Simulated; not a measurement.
# HfO2 (P2_1/c): the host for defect calculations

Before any defect goes in: HfO2 (P2_1/c) at rest, and how it screens a charge.

Method: plane-wave PAW DFT, r2SCAN; relaxation of the host's cell and atoms; PAW set soft_1, in the first sound run; inputs show where later runs differ.

### Step 1. The starting structure

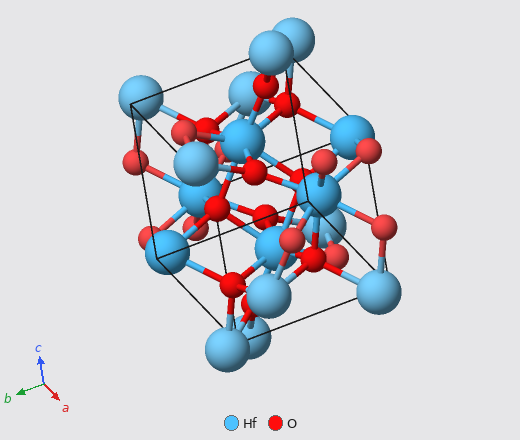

The cell as given, from a free direction (hafnium blue, oxygen red). Some periodic images of atoms are drawn too.

### Step 2. Host cell relaxation

Cell and atoms are relaxed together, until forces and stress fall under their thresholds.

File cell/input.yaml:

```yaml
crystal:
  lattice:
    - [5.094175, 0.0, 0.0]
    - [0.0, 5.1506447, 0.0]
    - [-0.876169, 0.0, 5.2029535]
  atoms:
    - { symbol: Hf, position: [0.27613578, 0.45806468, 0.70790733] }
    - { symbol: Hf, position: [0.72386422, 0.95806468, 0.79209267] }
    - { symbol: Hf, position: [0.72386422, 0.54193532, 0.29209267] }
    - { symbol: Hf, position: [0.27613578, 0.04193532, 0.20790733] }
    - { symbol: O, position: [0.44799782, 0.74252595, 0.97857799] }
    - { symbol: O, position: [0.55200218, 0.24252595, 0.52142201] }
    - { symbol: O, position: [0.55200218, 0.25747405, 0.02142201] }
    - { symbol: O, position: [0.44799782, 0.75747405, 0.47857799] }
    - { symbol: O, position: [0.06836078, 0.33075888, 0.34625278] }
    - { symbol: O, position: [0.93163922, 0.83075888, 0.15374722] }
    - { symbol: O, position: [0.93163922, 0.66924112, 0.65374722] }
    - { symbol: O, position: [0.06836078, 0.16924112, 0.84625278] }
basis:
  ecutwfc: 500
  xc_grid: 2
hamiltonian:
  xc: r2scan
  pseudopotentials: { kind: paw, paw: { folder: soft_1 } }
kpoints:
  mp_grid: { grid: [6, 6, 6] }
scf:
  occupations: { method: fixed }
  max_iter: 100
relax:
  f_tol: 0.005
  max_steps: 60
  cell: {}
output:
  forces: true
  stress: true
checkpoint:
  write: "../cell.run"
  compress: false
  write_wavefunctions: false
  write_every: 100000
```

The run is started by

```
$ dft run input.yaml --threads 32 --pin off --max-ram 131891MiB --backend cuda --events-out ev --progress --plain --runs-dir out
```

Numbers of over 12 decimals in the logs are rounded to 6 here.

The log of the run:

```text
[... repeated set-up lines and file paths are left out, and long positions are rounded to six places ...]
Engine: dft, aarch64-unknown-linux-gnu
Pseudopotentials: kind: paw
Pseudopotential: Hf, paw, valence charge 26, recommended cutoff 500 eV (meta_gga), soft_1/Hf.paw
Pseudopotential: O, paw, valence charge 6, recommended cutoff 500 eV (meta_gga), soft_1/O.paw
Functional definition: r2SCAN
  parameter k0 = 0.174
  parameter k1 = 0.065
  parameter a1 = 4.9479
  exchange = r2scan_x(k0 = k0, k1 = k1, a1 = a1)
  correlation = r2scan_c
[...]
Crystal: 12 atoms, lattice volume = 136.517 Å³
Basis set: ecut = 500 eV, 3489 PW (Γ), exchange–correlation on 80×80×80 points (8 copies of the dense FFT grid, shifted against one another)
Bands: 92, of which v1, the nominal top of the filled ones, is band 76 counted from 1 (75 counted from 0)
Symmetry: 4 space group operations
Space group: P21/c (ITA 14), of the structure as read, at distance tolerance 5.1e-5 Å
k-points: 80 of 216
Non-local potential: Hf, projectors of the file, l = 0: 3, l = 1: 2, l = 2: 2, l = 3: 3
Non-local potential: O, projectors of the file, l = 0: 2, l = 1: 2, l = 2: 1
PAW form: soft (Blöchl's): semilocal exchange-correlation on the pseudo side does not see the compensation charge
PAW frozen core: Hf, regenerated for the run's functional (the file was generated under x = pbe(κ = 0.804, μ = 0.219515), c = pbe(β = 0.066725))
PAW frozen core: O, regenerated for the run's functional (the file was generated under x = pbe(κ = 0.804, μ = 0.219515), c = pbe(β = 0.066725))
PAW one-centre angular grid: Hf, 974 points (default); XC on 224 Gauss nodes
PAW one-centre angular grid: O, 302 points (default); XC on 160 Gauss nodes
Initial density: superposition of atomic densities (chi_scale 0.1, normalization cell, long waves kept (reshape's long-wave potential 0.02 eV rms))
Initial wavefunctions: pseudopotential atomic-orbital guess
[...]
Functional: x = r2scan, c = r2scan; τ floored in thin density (d = 2e-4 eV/Å³)
SCF iter   1: F=—  HF=-67509.811983 eV  |Δ(HF+E_count)|=         —  Δρ=8.95e-2  dr2=8.56e0  dr2_τ=6.82e-1  Hψ=20890
preconditioner: auto → Resta (q_TF=auto, 2.778 Å⁻¹)  ε∞=4.5  [insulator: Δε(μ)=3.808 eV  Ē_g=20.262 eV  n_scr=48 (ndim 8)  ℏωp=38.1 eV  f_vac=0.007  ε∞_Penn≈4.5]
SCF iter   2: F=—  HF=-67508.844637 eV  |Δ(HF+E_count)|=   9.67e-1  Δρ=4.52e-2  dr2=2.42e0  dr2_τ=1.63e-1  Hψ=14689
[...]
SCF iter  11: F=-67508.610041 eV  HF=-67508.610041 eV  |Δ(HF+E_count)|=   6.67e-8  Δρ=3.16e-6  dr2=9.65e-9  dr2_τ=1.59e-9  Hψ=25924
SCF 1 converged in 11 iterations: F = -67508.610041 eV  dr2 = 9.65e-9
  greatest PAW one-centre occupation: 0.999 electrons in one spin orbital (limit 2), on the Hf atom at site 1 (counted from 0), in its partial waves of l = 3
relax step   1: F+E_penalty+E_count = -67508.61004110 eV  Δ(F+E_penalty+E_count) = +0.000e0 eV  max|allowed force component| = 8.328e-2 eV/Å  Δτ_max = 0.0000 Å  P = +3.856 GPa  Ω = 136.517 Å³  (11 SCF iters, dr2 threshold 1.00e-7 eV, accepted)
[... the SCF cycles and remarks between the steps are left out from here to the last step ...]
relax step   2: F+E_penalty+E_count = -67508.63164200 eV  Δ(F+E_penalty+E_count) = -2.160e-2 eV  max|allowed force component| = 2.830e-2 eV/Å  Δτ_max = 0.0036 Å  P = -0.763 GPa  Ω = 138.987 Å³  energy of the carried Pulay correction = -1.564e-3 eV  (7 SCF iters, dr2 threshold 1.20e-6 eV, accepted)
relax step   3: F+E_penalty+E_count = -67508.63301022 eV  Δ(F+E_penalty+E_count) = -1.368e-3 eV  max|allowed force component| = 2.207e-2 eV/Å  Δτ_max = 0.0031 Å  P = -0.063 GPa  Ω = 138.565 Å³  energy of the carried Pulay correction = -1.299e-3 eV  (5 SCF iters, dr2 threshold 1.20e-6 eV, accepted)
relax step   4: F+E_penalty+E_count = -67508.63325558 eV  Δ(F+E_penalty+E_count) = -2.454e-4 eV  max|allowed force component| = 7.352e-3 eV/Å  Δτ_max = 0.0014 Å  P = +0.052 GPa  Ω = 138.513 Å³  energy of the carried Pulay correction = -1.267e-3 eV  (5 SCF iters, dr2 threshold 1.24e-7 eV, accepted)
relax step   5: F+E_penalty+E_count = -67508.63340378 eV  Δ(F+E_penalty+E_count) = -1.482e-4 eV  max|allowed force component| = 6.172e-3 eV/Å  Δτ_max = 0.0054 Å  P = +0.030 GPa  Ω = 138.496 Å³  energy of the carried Pulay correction = -1.256e-3 eV  (6 SCF iters, dr2 threshold 2.52e-8 eV, accepted)
relax step   6: F+E_penalty+E_count = -67508.63358462 eV  Δ(F+E_penalty+E_count) = -1.808e-4 eV  max|allowed force component| = 1.846e-3 eV/Å  Δτ_max = 0.0097 Å  P = -0.003 GPa  Ω = 138.457 Å³  energy of the carried Pulay correction = -1.231e-3 eV  (7 SCF iters, dr2 threshold 8.54e-9 eV, accepted)
[...]
iter 1 solved again at ethr=2.71e-8 eV; its pass at ethr=3.10e-3 eV (dr2=4.12e-5 eV) is discarded
SCF iter   1: F=—  HF=-67508.634137 eV  |Δ(HF+E_count)|=         —  Δρ=6.46e-5  dr2=3.37e-7  dr2_τ=1.10e-6  Hψ=46508
[...]
SCF iter   2: F=—  HF=-67508.634750 eV  |Δ(HF+E_count)|=   6.13e-4  Δρ=3.33e-5  dr2=9.86e-8  dr2_τ=4.67e-7  Hψ=12273
SCF iter   3: F=—  HF=-67508.634752 eV  |Δ(HF+E_count)|=   1.89e-6  Δρ=5.43e-6  dr2=7.82e-9  dr2_τ=8.91e-9  Hψ=11358
SCF iter   4: F=—  HF=-67508.634752 eV  |Δ(HF+E_count)|=   2.29e-8  Δρ=1.00e-6  dr2=9.02e-10  dr2_τ=2.58e-10  Hψ=12638
SCF iter   5: F=—  HF=-67508.634752 eV  |Δ(HF+E_count)|=  3.35e-10  Δρ=4.41e-7  dr2=1.49e-10  dr2_τ=6.62e-11  Hψ=13587
SCF iter   6: F=-67508.634752 eV  HF=-67508.634752 eV  |Δ(HF+E_count)|=  2.47e-10  Δρ=2.38e-7  dr2=6.05e-11  dr2_τ=7.27e-12  Hψ=33236
SCF 7 converged in 6 iterations: F = -67508.634752 eV  dr2 = 6.05e-11
relax step   7: F+E_penalty+E_count = -67508.63475212 eV  Δ(F+E_penalty+E_count) = -1.167e-3 eV  max|allowed force component| = 1.858e-3 eV/Å  Δτ_max = 0.0000 Å  P = -0.010 GPa  Ω = 138.457 Å³  stress off target by 2.40e-2 GPa  SCF on the basis re-selected at this cell (its energy is not comparable with the rows above)  (6 SCF iters)
basis re-selected at this cell: Δ(F+E_penalty+E_count) = -1.167e-3 eV, ΔP = -0.008 GPa vs the last step (what re-selecting the basis moved, of the pressure what is left beyond the Pulay correction that the steps carried, after the strain that the cell walked [...]
SCF converged after 6 iterations
Free energy (F): -67508.634752 eV
Harris-Foulkes:  -67508.634752 eV  (|F-HF|=1.46e-11)
Internal energy: -67508.634752 eV  (E = F + TS)
E sigma→0 (E₀):  -67508.634752 eV
Fermi energy:    12.593726 eV
--- Per-component energies (eV) ---
  E_band       = -281.798795
  E_kinetic    = 2982.557633
  E_local      = -29581.005669  (includes V_loc(G=0)·N_el)
  E_nonlocal   = 659.181996
  E_hartree    = 14063.594500
  E_xc         = -1578.985213
  E_vxc        = -1943.338305  (∫ρ·V_xc dr)
  E_paw        = -32213.066501  (= ΣΔE_a)
  E_vpaw       = -633.930830  (= ΣTr[D̂ρ^β])
  E_aug_tail   = 0.002523  (compensation charges beyond the density's cutoff)
  E_vtau       = 107.544835  (kinetic-family band-sum trace: ∫τ·v_τ [+ j·A + Jᵃ·Aᵃ] dr)
  E_ewald      = -21841.944708
  E_core_change = 1.030687  (= ΣΔE_core)
  E_smearing   = -0.000000  (= −TS)
  E_closure    = -0.000000  (closes the sum)
  Σ components = -67508.634752   (vs F -67508.634752, Δ=0.00e0)
--- Forces (eV/Å), atoms counted from 1 ---
  atom   1  Hf     0.00116126    -0.00064628     0.00007925
  atom   2  Hf    -0.00116126    -0.00064628    -0.00007925
  atom   3  Hf    -0.00116126     0.00064628    -0.00007925
  atom   4  Hf     0.00116126     0.00064628     0.00007925
  atom   5  O      0.00005396    -0.00060932    -0.00029508
  atom   6  O     -0.00005396    -0.00060932     0.00029508
  [... 6 more lines of this table ...]
  max |Σ_I F_I| component: 4.34e-19 eV/Å
--- Stress (GPa, compression-positive) ---
       -0.018105       0.000000      -0.008184
        0.000000      -0.000043       0.000000
       -0.008172       0.000000      -0.012551
  P = ⅓ Tr σ = -0.0102 GPa (-0.102 kbar)
--- Band table (eV; the first three rows and the last of 80) ---
  k-point 0: bands = ["-49.3751", "-49.3545", "-49.3513", "-49.3505", "-17.7686", "-17.7371", "-17.7138", "-17.5115", "-17.4375", [... rest cut ...]
  k-point 1: bands = ["-49.3737", "-49.3555", "-49.3513", "-49.3509", "-17.7500", "-17.7080", "-17.6994", "-17.5303", "-17.4590", [... rest cut ...]
--- Relaxed structure (6 steps of the walk, 6 accepted, 1 SCFs on fresh bases) ---
  F+E_penalty+E_count = -67508.63475212 eV   max|allowed force component| = 1.858e-3 eV/Å   (the final SCF, on the basis selected at the relaxed cell)
  cell:  # Å, volume = 138.4568 Å³
    - [5.114725, 0.0, 0.00439096]
    - [0.0, 5.181314, 0.0]
    - [-0.875219, 0.0, 5.223838]
  atoms:
    - { symbol: Hf, position: [0.276177, 0.458173, 0.708261] }
    - { symbol: Hf, position: [0.723823, 0.958173, 0.791739] }
    - { symbol: Hf, position: [0.723823, 0.541827, 0.291739] }
    - { symbol: Hf, position: [0.276177, 0.041827, 0.208261] }
    - { symbol: O, position: [0.447997, 0.742372, 0.978422] }
    - { symbol: O, position: [0.552003, 0.242372, 0.521578] }
  [... 6 more lines of this table ...]
```

Wall time 6.6 s (1 × NVIDIA GB200 with 32 threads of Arm Neoverse V2, shared host); peak memory 1.1 GiB; 30 s of CPU time.

Step by step:

```tsv
step	energy less that of the first step (eV)	largest force component (eV/Å)	pressure (GPa)	volume (Å³)
1	0.0000	0.0833	3.86	136.52
2	-0.0216	0.0283	-0.76	138.99
3	-0.0230	0.0221	-0.06	138.56
4	-0.0232	0.0074	0.05	138.51
5	-0.0234	0.0062	0.03	138.50
6	-0.0235	0.0018	0.00	138.46
7*	-0.0247	0.0019	-0.01	138.46
```

Relaxation steps marked * repeat the geometry before them on a plane-wave basis chosen anew for their cell, so energy and pressure can jump there.

Forces are held to the 4 operations that the run works with; a distortion that breaks them can't arise in this run.

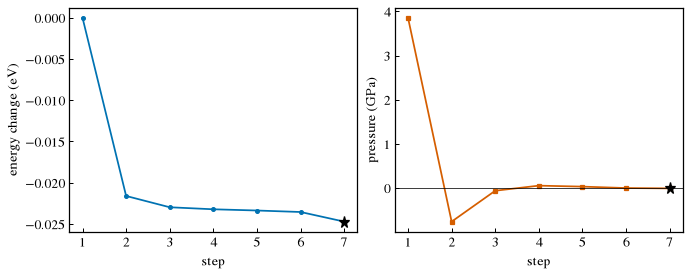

Energy and pressure along the relaxation. Stars mark steps on a basis chosen anew.

```tsv
cell as run	before	after	change
a (Å)	5.094	5.115	+0.4 %
b (Å)	5.151	5.181	+0.6 %
c (Å)	5.276	5.297	+0.4 %
β (°)	99.56	99.46	-0.1 %
volume (Å³/atom)	11.38	11.54	+1.4 %
```

The atoms that moved most (Å, as changes of fractional coordinates times the final cell):

```tsv
atom	dx	dy	dz	length
O9	0.010	0.014	-0.010	0.020
O10	-0.010	0.014	0.010	0.020
O12	0.010	-0.014	-0.010	0.020
O11	-0.010	-0.014	0.010	0.020
```

Numbers from this step:

| Quantity | Value |
| --- | --- |
| pressure | -0.01023 GPa |

The relaxation ends with a largest force component of 0.0019 eV/Å and a pressure of -0.01 GPa.

### Step 3. Dielectric tensors of the host

The response to a uniform electric field gives the electronic dielectric tensor.

This step: plane-wave PAW DFPT, PBEsol; dielectric tensors, Born charges and zone-centre modes of the host; PAW set soft_1.

File eps/input.yaml:

```yaml
crystal:
  lattice:
    - [5.1147252449, 0.0, 0.0043909604]
    - [0.0, 5.1813143374, 0.0]
    - [-0.8752188019, 0.0, 5.2238375711]
  atoms:
    - { symbol: Hf, position: [0.2761773384, 0.4581728403, 0.7082614185] }
    - { symbol: Hf, position: [0.7238226616, 0.9581728403, 0.7917385815] }
    - { symbol: Hf, position: [0.7238226616, 0.5418271597, 0.2917385815] }
    - { symbol: Hf, position: [0.2761773384, 0.0418271597, 0.2082614185] }
    - { symbol: O, position: [0.4479969725, 0.7423715742, 0.9784219222] }
    - { symbol: O, position: [0.5520030275, 0.2423715742, 0.5215780778] }
    - { symbol: O, position: [0.5520030275, 0.2576284258, 0.0215780778] }
    - { symbol: O, position: [0.4479969725, 0.7576284258, 0.4784219222] }
    - { symbol: O, position: [0.0699426689, 0.3334753591, 0.3442632163] }
    - { symbol: O, position: [0.9300573311, 0.8334753591, 0.1557367837] }
    - { symbol: O, position: [0.9300573311, 0.6665246409, 0.6557367837] }
    - { symbol: O, position: [0.0699426689, 0.1665246409, 0.8442632163] }
basis:
  ecutwfc: 420
hamiltonian:
  xc: pbesol
  pseudopotentials: { kind: paw, paw: { folder: soft_1 }, xc_functional: pbe }
kpoints:
  mp_grid: { grid: [5, 5, 5] }
scf:
  occupations: { method: fixed }
  max_iter: 100
phonons:
  method: dfpt
  dielectric: true
  rigid_motions: translations
```

The log of the run:

```text
[...]
Crystal: 12 atoms, lattice volume = 138.457 Å³
Basis set: ecut = 420 eV, 2703 PW (Γ), exchange–correlation on 72×72×72 points (8 copies of the dense FFT grid, shifted against one another)
Bands: 92, of which v1, the nominal top of the filled ones, is band 76 counted from 1 (75 counted from 0)
Symmetry: 4 space group operations
k-points: 63 of 125 (irreducible under 1 space group operation, time reversal used)
[...]
SCF iter   1: F=—  HF=-66907.247310 eV  |Δ(HF+E_count)|=         —  Δρ=9.31e-2  dr2=9.73e0  Hψ=16602
[...]
SCF iter   2: F=—  HF=-66905.007605 eV  |Δ(HF+E_count)|=    2.24e0  Δρ=4.13e-2  dr2=2.20e0  Hψ=11534
[...]
SCF iter  14: F=-66904.251193 eV  HF=-66904.251193 eV  |Δ(HF+E_count)|=  2.91e-11  Δρ=1.45e-7  dr2=2.06e-11  Hψ=42076
SCF 1 converged in 14 iterations: F = -66904.251193 eV  dr2 = 2.06e-11
[...]
the response reads at least the filled bands of the reference SCF and the lowest empty band at each k-point, and that SCF's band table does not vouch for those bands. The notice of the band table in this run's record says why
[...]
NSCF: frozen V_eff on 1 k-points
[...]
concurrent solve slots: 20 of 32 are kept, ahead of what memory takes: no pass of the eigensolver takes more rounds on 20
[...]
DFPT response loops at q = (0, 0, 0) (fractional): preconditioner auto → Resta (q_TF=auto, 2.771 Å⁻¹)  ε∞=3.9 (no band partly filled); β = 1.00, the filter's whole step (`scf.mixing.beta` (0.50) is not read by the response loops at its default; [...]
[...]
DFPT response loops at Γ: preconditioner auto → Resta (q_TF=auto, 2.771 Å⁻¹)  ε∞=3.9 (no band partly filled); β = 1.00, the filter's whole step (`scf.mixing.beta` (0.50) is not read by the response loops at its default; [...]
[...]
SCF 1 converged in 5 iterations: F = -66903.964366 eV  dr2 = 8.75e-8
[...]
SCF converged after 14 iterations
[...]
241.54      1             0.7977
        247.25      1             0.0000
        247.29      1            18.1994
        303.83      1            65.5842
        313.95      1             0.0000
        321.50      1            26.9193
        322.73      1             0.0000
        331.45      1            32.6768
        367.87      1             0.0000
        377.18      1            40.1051
        381.26      1             0.0000
        395.31      1            31.4854
        476.12      1             0.0000
        485.94      1            13.4648
        494.03      1            20.3908
        496.58      1             0.0000
        529.34      1             0.0000
        551.73      1             0.0000
        584.09      1            13.1376
        610.53      1             0.0000
        633.71      1             0.0428
        645.60      1             0.0000
        711.45      1            15.2501
        750.17      1             0.0000
  optical modes at Γ + LO–TO along q̂ = [1.0000, 0.0000, 0.0000]:
      ω (cm⁻¹)  modes    IR ((D/Å)²/amu)
        113.00      1             0.0000
        124.94      1             0.0000
        126.26      1             0.0725
        126.81      1             0.0000
        142.63      1             0.0000
        160.35      1             0.0000
        176.68      1             1.1864
        235.06      1             0.0000
        238.35      1             2.8120
        242.34      1             3.0668
        247.25      1             0.0000
        247.29      1            18.1994
        313.95      1             0.0000
        321.49      1            26.2678
        322.73      1             0.0000
        331.45      1            32.6768
[...]
optical modes at Γ + LO–TO along q̂ = [0.0000, 1.0000, 0.0000]:
      ω (cm⁻¹)  modes    IR ((D/Å)²/amu)
[...]
optical modes at Γ + LO–TO along q̂ = [0.0000, 0.0000, 1.0000]:
      ω (cm⁻¹)  modes    IR ((D/Å)²/amu)
[...]
485.94      1            13.4648
        487.28      1            19.8982
        496.58      1             0.0000
        529.34      1             0.0000
        551.73      1             0.0000
        584.09      1            13.1376
        610.53      1             0.0000
        626.61      1            77.2964
        633.71      1             0.0428
        645.60      1             0.0000
        713.69      1            17.6748
        750.17      1             0.0000
```

Elapsed: 18 s, on 1 × NVIDIA GB200 with 32 threads; peak memory 4.4 GiB.

Electronic dielectric tensor:

```
5.04 0.00 0.14
0.00 5.06 0.00
0.14 0.00 4.74
```

Static dielectric tensor:

```
21.35  0.00  1.58
 0.00 19.46  0.00
 1.58  0.00 15.71
```

The principal values of the electronic dielectric tensor are 4.68, 5.06 and 5.09. The principal values of the static dielectric tensor are 15.30, 19.46 and 21.76.

[end of part 1 of 2]

[Logs are printed without paths, hosts, clocks, repeated set-up lines and the standing remarks that a program may print on its own settings, such as how far it seeks lower states.]

[Hosts, paths, dates, database ids (printed as entryN), source tags and the programs' standing remarks are cut or masked in the printed files.]

[Runs of the host that timed out are not shown.]

[For some hosts the program warned that the k-mesh of the response run may be too coarse for force constants and the static dielectric constant; such warnings are not always shown.]
